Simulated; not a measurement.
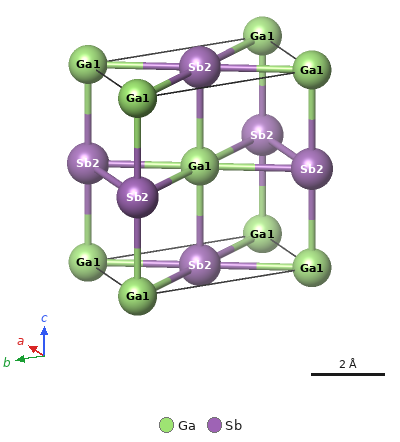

The input geometry (ball-and-stick view of the cell 2 times as large as that of the calculation, set on its symmetry axes, seen at an oblique angle; atoms are numbered from 1 in the order of the input).

GaSb: geometry relaxation (part 1 of 2)

- system: GaSb (Immm, 2 atoms in the cell)
- method: DFT LDA, scalar-relativistic, plane waves, PAW, PAW set soft_1, no spin polarisation

The structure derives from a Materials Project entry. Figures and captions count atoms from 1; the log counts them from 0 in places.

What the program printed
```
Warning: [file] the record states the generating functional pbe (its physics header spells it `PBE`), which answers neither for hamiltonian.xc's functional nor for the lda family's — results may be inconsistent (PPs are generated against a specific XC)
Warning: [file] the record states the generating functional pbe (its physics header spells it `PBE`), which answers neither for hamiltonian.xc's functional nor for the lda family's — results may be inconsistent (PPs are generated against a specific XC)
Engine: dft, aarch64-unknown-linux-gnu
Pseudopotentials: kind: paw
Pseudopotential: Ga, paw, valence charge 13, recommended cutoff 420 eV (normal), [file]
Pseudopotential: Sb, paw, valence charge 15, recommended cutoff 420 eV (normal), [file]
Functional definition: SPW92
  exchange = slater_x
  correlation = pw_c
Crystal: 2 atoms, lattice volume = 48.168 Å³
Basis set: ecut = 420 eV, 933 PW (Γ)
Bands: 18, of which v1, the nominal top of the filled ones, is band 14 counted from 1 (13 counted from 0)
Symmetry: 8 space group operations
Space group: Immm (ITA 71), of the structure as read, at distance tolerance 3.6e-5 Å
k-points: 621 of 4096
Non-local potential: Ga, projectors of the file, l = 0: 2, l = 1: 2, l = 2: 3, l = 3: 1
Non-local potential: Sb, projectors of the file, l = 0: 2, l = 1: 2, l = 2: 2, l = 3: 1
PAW form: soft (Blöchl's): semilocal exchange-correlation on the pseudo side does not see the compensation charge
PAW frozen core: Ga, regenerated for the run's functional, and the local potential with it (the file was generated under x = pbe(κ = 0.804, μ = 0.2195149727645171), c = pbe(β = 0.06672455060314922))
PAW frozen core: Sb, regenerated for the run's functional, and the local potential with it (the file was generated under x = pbe(κ = 0.804, μ = 0.2195149727645171), c = pbe(β = 0.06672455060314922))
PAW one-centre angular grid: Ga, 590 points (default); XC on 64 Gauss nodes
PAW one-centre angular grid: Sb, 590 points (default); XC on 64 Gauss nodes
Initial density: superposition of atomic densities (chi_scale 0.1, normalization cell, long waves kept (reshape's long-wave potential 0.00 eV rms))
Initial wavefunctions: pseudopotential atomic-orbital guess
Functional: x = slater, c = lda
SCF iter   1: F=—  HF=-10042.833891 eV  |F-HF|=—  |Δ(HF+E_count)|=         —  Δρ=2.14e-2  dr2=2.56e-1  ethr=3.10e-3  ⟨swp⟩=5.9  Hψ=57617  notcnv=0
preconditioner: auto → Kerker (q_TF=auto, 2.492 Å⁻¹)  [metal: Δε(μ)=0.004 eV  Ē_g=20.737 eV  σ=0.100 eV  W_gap=0.02  n_scr=16 (ndim 8)  ℏωp=28.3 eV  f_vac=0.000  D(μ)=0.92/eV (n_scr^D=4)]
SCF iter   2: F=—  HF=-10042.774556 eV  |F-HF|=—  |Δ(HF+E_count)|=   5.93e-2  Δρ=1.22e-2  dr2=8.56e-2  ethr=9.13e-4  ⟨swp⟩=2.0  Hψ=18474  notcnv=0  defer=95
SCF iter   3: F=—  HF=-10042.747978 eV  |F-HF|=—  |Δ(HF+E_count)|=   2.66e-2  Δρ=2.27e-3  dr2=3.55e-3  ethr=3.06e-4  ⟨swp⟩=2.4  Hψ=17694  notcnv=0  defer=95
SCF iter   4: F=—  HF=-10042.747317 eV  |F-HF|=—  |Δ(HF+E_count)|=   6.61e-4  Δρ=1.31e-3  dr2=4.13e-4  ethr=1.27e-5  ⟨swp⟩=2.0  Hψ=16755  notcnv=0  defer=95
SCF iter   5: F=—  HF=-10042.747136 eV  |F-HF|=—  |Δ(HF+E_count)|=   1.81e-4  Δρ=3.77e-4  dr2=6.86e-5  ethr=1.47e-6  ⟨swp⟩=2.0  Hψ=15717  notcnv=0  defer=95
SCF iter   6: F=—  HF=-10042.747123 eV  |F-HF|=—  |Δ(HF+E_count)|=   1.33e-5  Δρ=1.07e-4  dr2=7.49e-6  ethr=2.45e-7  ⟨swp⟩=2.0  Hψ=15792  notcnv=0  defer=95
SCF iter   7: F=—  HF=-10042.747122 eV  |F-HF|=—  |Δ(HF+E_count)|=   6.47e-7  Δρ=2.88e-5  dr2=6.11e-7  ethr=2.68e-8  ⟨swp⟩=1.5  Hψ=11971  notcnv=0  defer=95
SCF iter   8: F=-10042.747122 eV  HF=-10042.747122 eV  |F-HF|=4.30e-9  |Δ(HF+E_count)|=   8.75e-8  Δρ=5.43e-6  dr2=1.52e-8  ethr=3.57e-10  ⟨swp⟩=11.1  Hψ=85475  notcnv=0
SCF 1 converged in 8 iterations: F = -10042.747122 eV  dr2 = 1.52e-8
  greatest PAW one-centre occupation: 0.996 electrons in one spin orbital (limit 2), on the Sb atom at site 1 (counted from 0), in its partial waves of l = 2
relax step   1: F+E_penalty+E_count = -10042.74712181 eV  Δ(F+E_penalty+E_count) = +0.000e0 eV  max|allowed force component| = 0.000e0 eV/Å  Δτ_max = 0.0000 Å  P = -4.423 GPa  Ω = 48.168 Å³  (8 SCF iters, dr2 threshold 1.00e-7 eV, accepted)
Crystal: 2 atoms, lattice volume = 42.997 Å³
Basis set: ecut = 420 eV, 833 PW (Γ)
Initial density: handed on by an earlier stage of this run
Initial wavefunctions: those handed on with the density
iter 1 solved again at ethr=1.61e-5 eV; its pass at ethr=3.10e-3 eV (dr2=4.52e-3 eV) is discarded
SCF iter   1: F=—  HF=-10042.805067 eV  |F-HF|=—  |Δ(HF+E_count)|=         —  Δρ=3.34e-3  dr2=4.60e-3  ethr=1.61e-5  ⟨swp⟩=2.0  Hψ=74740  notcnv=0
preconditioner: auto → Kerker (q_TF=auto, 2.540 Å⁻¹)  [metal: Δε(μ)=0.008 eV  Ē_g=21.440 eV  σ=0.100 eV  W_gap=0.04  n_scr=16 (ndim 8)  ℏωp=30.0 eV  f_vac=0.000  D(μ)=0.79/eV (n_scr^D=4)]
SCF iter   2: F=—  HF=-10042.804873 eV  |F-HF|=—  |Δ(HF+E_count)|=   1.94e-4  Δρ=2.18e-3  dr2=1.95e-3  ethr=1.61e-5  ⟨swp⟩=1.0  Hψ=11178  notcnv=0
SCF iter   3: F=—  HF=-10042.804680 eV  |F-HF|=—  |Δ(HF+E_count)|=   1.94e-4  Δρ=2.51e-4  dr2=3.43e-5  ethr=6.97e-6  ⟨swp⟩=2.0  Hψ=12789  notcnv=0
SCF iter   4: F=—  HF=-10042.804688 eV  |F-HF|=—  |Δ(HF+E_count)|=   8.77e-6  Δρ=9.66e-5  dr2=6.07e-6  ethr=1.22e-7  ⟨swp⟩=2.3  Hψ=18568  notcnv=0
SCF iter   5: F=—  HF=-10042.804689 eV  |F-HF|=—  |Δ(HF+E_count)|=   4.26e-7  Δρ=9.62e-5  dr2=2.24e-6  ethr=2.17e-8  ⟨swp⟩=2.0  Hψ=16786  notcnv=0
SCF iter   6: F=-10042.804686 eV  HF=-10042.804686 eV  |F-HF|=3.86e-8  |Δ(HF+E_count)|=   2.68e-6  Δρ=1.34e-5  dr2=4.75e-8  ethr=7.14e-10  ⟨swp⟩=9.0  Hψ=91283  notcnv=0
SCF 2 converged in 6 iterations: F = -10042.804686 eV  dr2 = 4.75e-8
  greatest PAW one-centre occupation: 0.997 electrons in one spin orbital (limit 2), on the Sb atom at site 1 (counted from 0), in its partial waves of l = 2
relax step   2: F+E_penalty+E_count = -10042.80468618 eV  Δ(F+E_penalty+E_count) = -5.756e-2 eV  max|allowed force component| = 1.972e-31 eV/Å  Δτ_max = 0.0000 Å  P = +2.128 GPa  Ω = 42.997 Å³  energy of the carried Pulay correction = +7.531e-4 eV  (6 SCF iters, dr2 threshold 2.00e-7 eV, accepted)
Crystal: 2 atoms, lattice volume = 44.397 Å³
Basis set: ecut = 420 eV, 849 PW (Γ)
iter 1 solved again at ethr=2.36e-6 eV; its pass at ethr=3.10e-3 eV (dr2=6.62e-4 eV) is discarded
SCF iter   1: F=—  HF=-10042.815803 eV  |F-HF|=—  |Δ(HF+E_count)|=         —  Δρ=1.05e-3  dr2=6.96e-4  ethr=2.36e-6  ⟨swp⟩=2.0  Hψ=77130  notcnv=0
preconditioner: auto → Kerker (q_TF=auto, 2.527 Å⁻¹)  [metal: Δε(μ)=0.011 eV  Ē_g=21.325 eV  σ=0.100 eV  W_gap=0.06  n_scr=16 (ndim 8)  ℏωp=29.5 eV  f_vac=0.000  D(μ)=0.81/eV (n_scr^D=4)]
SCF iter   2: F=—  HF=-10042.815725 eV  |F-HF|=—  |Δ(HF+E_count)|=   7.80e-5  Δρ=6.85e-4  dr2=2.99e-4  ethr=2.36e-6  ⟨swp⟩=1.0  Hψ=11178  notcnv=0
SCF iter   3: F=—  HF=-10042.815666 eV  |F-HF|=—  |Δ(HF+E_count)|=   5.86e-5  Δρ=9.24e-5  dr2=4.91e-6  ethr=1.07e-6  ⟨swp⟩=2.0  Hψ=12824  notcnv=0
SCF iter   4: F=—  HF=-10042.815666 eV  |F-HF|=—  |Δ(HF+E_count)|=   2.07e-7  Δρ=6.77e-5  dr2=1.63e-6  ethr=1.75e-8  ⟨swp⟩=2.0  Hψ=16817  notcnv=0
SCF iter   5: F=—  HF=-10042.815665 eV  |F-HF|=—  |Δ(HF+E_count)|=   5.76e-7  Δρ=2.07e-5  dr2=2.89e-7  ethr=5.81e-9  ⟨swp⟩=2.0  Hψ=15864  notcnv=0
SCF iter   6: F=-10042.815665 eV  HF=-10042.815665 eV  |F-HF|=2.94e-9  |Δ(HF+E_count)|=   1.48e-7  Δρ=4.43e-6  dr2=1.07e-8  ethr=7.14e-10  ⟨swp⟩=10.6  Hψ=88423  notcnv=0
SCF 3 converged in 6 iterations: F = -10042.815665 eV  dr2 = 1.07e-8
relax step   3: F+E_penalty+E_count = -10042.81566534 eV  Δ(F+E_penalty+E_count) = -1.098e-2 eV  max|allowed force component| = 1.972e-31 eV/Å  Δτ_max = 0.0000 Å  P = -0.132 GPa  Ω = 44.397 Å³  energy of the carried Pulay correction = +5.432e-4 eV  (6 SCF iters, dr2 threshold 2.00e-7 eV, accepted)
Crystal: 2 atoms, lattice volume = 44.349 Å³
Basis set: ecut = 420 eV, 869 PW (Γ)
iter 1 solved again at ethr=3.13e-7 eV; its pass at ethr=3.10e-3 eV (dr2=8.77e-5 eV) is discarded
SCF iter   1: F=—  HF=-10042.817755 eV  |F-HF|=—  |Δ(HF+E_count)|=         —  Δρ=4.23e-4  dr2=8.83e-5  ethr=3.13e-7  ⟨swp⟩=2.6  Hψ=76955  notcnv=0
preconditioner: auto → Kerker (q_TF=auto, 2.527 Å⁻¹)  [metal: Δε(μ)=0.003 eV  Ē_g=21.327 eV  σ=0.100 eV  W_gap=0.02  n_scr=16 (ndim 8)  ℏωp=29.5 eV  f_vac=0.000  D(μ)=0.83/eV (n_scr^D=4)]
SCF iter   2: F=—  HF=-10042.817741 eV  |F-HF|=—  |Δ(HF+E_count)|=   1.34e-5  Δρ=2.80e-4  dr2=4.21e-5  ethr=3.13e-7  ⟨swp⟩=1.0  Hψ=11178  notcnv=0
SCF iter   3: F=—  HF=-10042.817729 eV  |F-HF|=—  |Δ(HF+E_count)|=   1.20e-5  Δρ=3.72e-5  dr2=4.70e-7  ethr=1.50e-7  ⟨swp⟩=2.0  Hψ=13210  notcnv=0
SCF iter   4: F=-10042.817729 eV  HF=-10042.817729 eV  |F-HF|=1.64e-7  |Δ(HF+E_count)|=   2.07e-8  Δρ=2.31e-5  dr2=1.69e-7  ethr=7.14e-10  ⟨swp⟩=11.9  Hψ=108552  notcnv=0
SCF 4 converged in 4 iterations: F = -10042.817729 eV  dr2 = 1.69e-7
relax step   4: F+E_penalty+E_count = -10042.81772895 eV  Δ(F+E_penalty+E_count) = -2.064e-3 eV  max|allowed force component| = 6.311e-30 eV/Å  Δτ_max = 0.0000 Å  P = -0.079 GPa  Ω = 44.349 Å³  energy of the carried Pulay correction = +5.518e-4 eV  (4 SCF iters, dr2 threshold 2.00e-7 eV, accepted)
Crystal: 2 atoms, lattice volume = 44.295 Å³
iter 1 solved again at ethr=7.69e-7 eV; its pass at ethr=3.10e-3 eV (dr2=2.15e-4 eV) is discarded
SCF iter   1: F=—  HF=-10042.818963 eV  |F-HF|=—  |Δ(HF+E_count)|=         —  Δρ=6.12e-4  dr2=1.84e-4  ethr=7.69e-7  ⟨swp⟩=3.0  Hψ=79748  notcnv=0
preconditioner: auto → Kerker (q_TF=auto, 2.527 Å⁻¹)  [metal: Δε(μ)=0.008 eV  Ē_g=21.340 eV  σ=0.100 eV  W_gap=0.05  n_scr=16 (ndim 8)  ℏωp=29.5 eV  f_vac=0.000  D(μ)=0.69/eV (n_scr^D=4)]
SCF iter   2: F=—  HF=-10042.818932 eV  |F-HF|=—  |Δ(HF+E_count)|=   3.03e-5  Δρ=4.06e-4  dr2=8.72e-5  ethr=6.58e-7  ⟨swp⟩=1.0  Hψ=11178  notcnv=0
SCF iter   3: F=—  HF=-10042.818907 eV  |F-HF|=—  |Δ(HF+E_count)|=   2.57e-5  Δρ=4.69e-5  dr2=8.41e-7  ethr=3.11e-7  ⟨swp⟩=2.0  Hψ=13384  notcnv=0
SCF iter   4: F=-10042.818907 eV  HF=-10042.818907 eV  |F-HF|=7.52e-8  |Δ(HF+E_count)|=   2.44e-7  Δρ=1.68e-5  dr2=1.16e-7  ethr=7.14e-10  ⟨swp⟩=12.3  Hψ=102217  notcnv=0
SCF 5 converged in 4 iterations: F = -10042.818907 eV  dr2 = 1.16e-7
  Residual-converged pass: ⟨swp⟩=1.0  Hψ=13666  notcnv=0  max |occ|·‖R‖ = 7.1e-9 eV (tolerance 1.0e-8 eV)  dr2=1.16e-7  dr2_onsite=5.32e-8  max |Δocc| = 5.6e-10
relax step   5: F+E_penalty+E_count = -10042.81890667 eV  Δ(F+E_penalty+E_count) = -1.178e-3 eV  max|allowed force component| = 2.793e-31 eV/Å  Δτ_max = 0.0000 Å  P = -0.015 GPa  Ω = 44.295 Å³  energy of the carried Pulay correction = +5.608e-4 eV  (4 SCF iters, dr2 threshold 2.00e-7 eV, accepted)
Crystal: 2 atoms, lattice volume = 44.286 Å³
iter 1 solved again at ethr=1.08e-8 eV; its pass at ethr=3.10e-3 eV (dr2=3.03e-6 eV) is discarded
SCF iter   1: F=—  HF=-10042.818990 eV  |F-HF|=—  |Δ(HF+E_count)|=         —  Δρ=9.56e-5  dr2=4.33e-6  ethr=1.08e-8  ⟨swp⟩=3.0  Hψ=74923  notcnv=0
preconditioner: auto → Kerker (q_TF=auto, 2.528 Å⁻¹)  [metal: Δε(μ)=0.013 eV  Ē_g=21.341 eV  σ=0.100 eV  W_gap=0.07  n_scr=16 (ndim 8)  ℏωp=29.5 eV  f_vac=0.000  D(μ)=0.71/eV (n_scr^D=4)]
SCF iter   2: F=—  HF=-10042.818989 eV  |F-HF|=—  |Δ(HF+E_count)|=   8.38e-7  Δρ=6.18e-5  dr2=1.92e-6  ethr=1.08e-8  ⟨swp⟩=1.0  Hψ=11178  notcnv=0
SCF iter   3: F=—  HF=-10042.818989 eV  |F-HF|=—  |Δ(HF+E_count)|=   5.21e-7  Δρ=1.78e-5  dr2=8.93e-8  ethr=6.59e-10  ⟨swp⟩=8.8  Hψ=91355  notcnv=0
SCF iter   4: F=-10042.818988 eV  HF=-10042.818988 eV  |F-HF|=2.06e-9  |Δ(HF+E_count)|=   1.42e-7  Δρ=4.94e-6  dr2=4.78e-9  ethr=3.19e-10  ⟨swp⟩=11.0  Hψ=88811  notcnv=0
SCF 6 converged in 4 iterations: F = -10042.818988 eV  dr2 = 4.78e-9
relax step   6: F+E_penalty+E_count = -10042.81898848 eV  Δ(F+E_penalty+E_count) = -8.180e-5 eV  max|allowed force component| = 3.081e-29 eV/Å  Δτ_max = 0.0000 Å  P = -0.000 GPa  Ω = 44.286 Å³  energy of the carried Pulay correction = +5.625e-4 eV  (4 SCF iters, dr2 threshold 1.84e-7 eV, accepted)
Crystal: 2 atoms, lattice volume = 44.289 Å³
iter 1 solved again at ethr=4.05e-9 eV; its pass at ethr=3.10e-3 eV (dr2=1.13e-6 eV) is discarded
SCF iter   1: F=—  HF=-10042.818997 eV  |F-HF|=—  |Δ(HF+E_count)|=         —  Δρ=4.80e-5  dr2=1.04e-6  ethr=4.05e-9  ⟨swp⟩=3.0  Hψ=75375  notcnv=0
preconditioner: auto → Kerker (q_TF=auto, 2.528 Å⁻¹)  [metal: Δε(μ)=0.012 eV  Ē_g=21.341 eV  σ=0.100 eV  W_gap=0.07  n_scr=16 (ndim 8)  ℏωp=29.5 eV  f_vac=0.000  D(μ)=0.70/eV (n_scr^D=4)]
SCF iter   2: F=—  HF=-10042.818997 eV  |F-HF|=—  |Δ(HF+E_count)|=   1.56e-7  Δρ=3.11e-5  dr2=4.89e-7  ethr=3.73e-9  ⟨swp⟩=1.0  Hψ=11178  notcnv=0
SCF iter   3: F=—  HF=-10042.818997 eV  |F-HF|=—  |Δ(HF+E_count)|=   1.21e-7  Δρ=6.32e-6  dr2=1.42e-8  ethr=1.75e-9  ⟨swp⟩=2.0  Hψ=16369  notcnv=0
SCF iter   4: F=-10042.818997 eV  HF=-10042.818997 eV  |F-HF|=3.93e-10  |Δ(HF+E_count)|=   1.72e-8  Δρ=3.77e-6  dr2=3.63e-9  ethr=2.71e-11  ⟨swp⟩=9.2  Hψ=77435  notcnv=0
SCF 7 converged in 4 iterations: F = -10042.818997 eV  dr2 = 3.63e-9
relax step   7: F+E_penalty+E_count = -10042.81899687 eV  Δ(F+E_penalty+E_count) = -8.399e-6 eV  max|allowed force component| = 6.508e-30 eV/Å  Δτ_max = 0.0000 Å  P = -0.001 GPa  Ω = 44.289 Å³  energy of the carried Pulay correction = +5.624e-4 eV  (4 SCF iters, dr2 threshold 7.59e-9 eV, accepted)
Initial wavefunctions: pseudopotential atomic-orbital guess (no wavefunctions were taken with the density)
iter 1 solved again at ethr=1.19e-7 eV; its pass at ethr=3.10e-3 eV (dr2=3.34e-5 eV) is discarded
SCF iter   1: F=—  HF=-10042.818469 eV  |F-HF|=—  |Δ(HF+E_count)|=         —  Δρ=1.09e-4  dr2=9.16e-7  ethr=1.19e-7  ⟨swp⟩=3.3  Hψ=89285  notcnv=0
preconditioner: auto → Kerker (q_TF=auto, 2.528 Å⁻¹)  [metal: Δε(μ)=0.012 eV  Ē_g=21.342 eV  σ=0.100 eV  W_gap=0.07  n_scr=16 (ndim 8)  ℏωp=29.5 eV  f_vac=0.000  D(μ)=0.70/eV (n_scr^D=4)]
SCF iter   2: F=—  HF=-10042.818470 eV  |F-HF|=—  |Δ(HF+E_count)|=   1.28e-6  Δρ=7.88e-5  dr2=8.86e-7  ethr=3.27e-9  ⟨swp⟩=2.8  Hψ=21598  notcnv=0
SCF iter   3: F=—  HF=-10042.818471 eV  |F-HF|=—  |Δ(HF+E_count)|=   2.08e-7  Δρ=1.52e-5  dr2=3.10e-8  ethr=3.16e-9  ⟨swp⟩=2.0  Hψ=15002  notcnv=0
SCF iter   4: F=—  HF=-10042.818470 eV  |F-HF|=—  |Δ(HF+E_count)|=   1.02e-7  Δρ=4.18e-6  dr2=7.06e-9  ethr=1.11e-10  ⟨swp⟩=2.0  Hψ=16770  notcnv=0
SCF iter   5: F=—  HF=-10042.818470 eV  |F-HF|=—  |Δ(HF+E_count)|=   6.55e-9  Δρ=1.70e-6  dr2=1.02e-9  ethr=2.52e-11  ⟨swp⟩=2.0  Hψ=16739  notcnv=0
SCF iter   6: F=—  HF=-10042.818470 eV  |F-HF|=—  |Δ(HF+E_count)|=  7.00e-10  Δρ=3.24e-7  dr2=4.11e-11  ethr=3.64e-12  ⟨swp⟩=2.0  Hψ=16786  notcnv=0
SCF iter   7: F=-10042.818470 eV  HF=-10042.818470 eV  |F-HF|=1.82e-12  |Δ(HF+E_count)|=  7.28e-12  Δρ=7.07e-8  dr2=2.98e-12  ethr=1.00e-12  ⟨swp⟩=6.0  Hψ=50169  notcnv=0
SCF 8 converged in 7 iterations: F = -10042.818470 eV  dr2 = 2.98e-12
relax step   8: F+E_penalty+E_count = -10042.81847043 eV  Δ(F+E_penalty+E_count) = +5.264e-4 eV  max|allowed force component| = 6.508e-30 eV/Å  Δτ_max = 0.0000 Å  P = -0.003 GPa  Ω = 44.289 Å³  stress off target by 1.02e-2 GPa  SCF on the basis re-selected at this cell (its energy is not comparable with the rows above)  (7 SCF iters)
```

Time and hardware: the LDA cell relaxation behind this (2 atoms in its input) took 4.1 min of wall time on 2 threads of Arm Neoverse N1, with a peak memory of 0.82 GiB. Command: `dft run input.yaml --threads 2 --pin off --max-ram 4096MiB --backend cpu --events-out ev --progress --plain --runs-dir out`. The host was shared, so the time is rough. The program was a development build.
